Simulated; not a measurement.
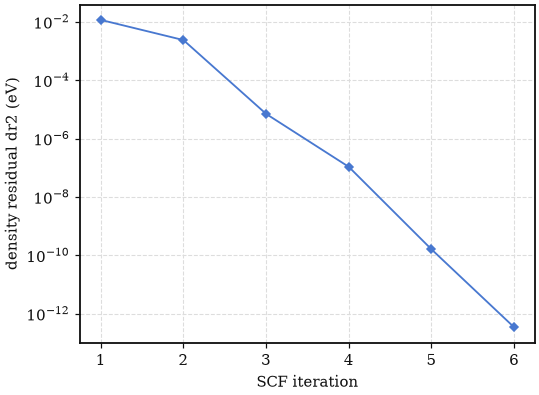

The plot shows the SCF iterations of a calculation: density residual dr2. The starting density is a sum of atomic densities corrected by a trained network.

C (2 atoms in the cell), run with an electronic-structure code.

```
crystal:
  lattice:
    - [0.0, 1.7857375322, 1.6964506556]
    - [1.7857375322, 0.0, 1.6964506556]
    - [1.7857375322, 1.7857375322, 0.0]
  atoms:
    - { symbol: C, position: [0.5, 0.5, 0.5] }
    - { symbol: C, position: [0.75, 0.75, 0.75] }
basis:
  ecutwfc: 420
kpoints:
  mp_grid: { grid: [12, 12, 12] }
hamiltonian:
  xc: pbe
scf:
  occupations: { method: gaussian, width: 5.0 }
  max_iter: 50
output:
  forces: true
  eigenvalues: true
  stress: true
```

Run as:
```bash
dft run input.yaml --threads 2 --pin off --max-ram 5120MiB --backend cpu --events-out ev --progress --plain --runs-dir out
```

Question: Was self-consistency reached?

Answer: The run converged; it took 6 iterations. The residual falls at every step. The program put off closing at iteration 5, as it still lacked some of its checks.

Question: What is the residual at the start and at the end?

Answer: It starts near 0.01 and ends near 3 × 10⁻¹³ eV.

Question: Is anything amiss with this input?

Answer: The input holds a fault (a smearing of electronvolts). The SCF closed all the same, which doesn't make the results meaningful for the real system.

Timing: the run behind this (2 atoms in its input) took 1.8 s on 2 threads of Intel Xeon at 2.5 GHz (Skylake/Cascade Lake), with a peak memory of 0.28 GiB. The host was shared with other jobs. The program was a development build.
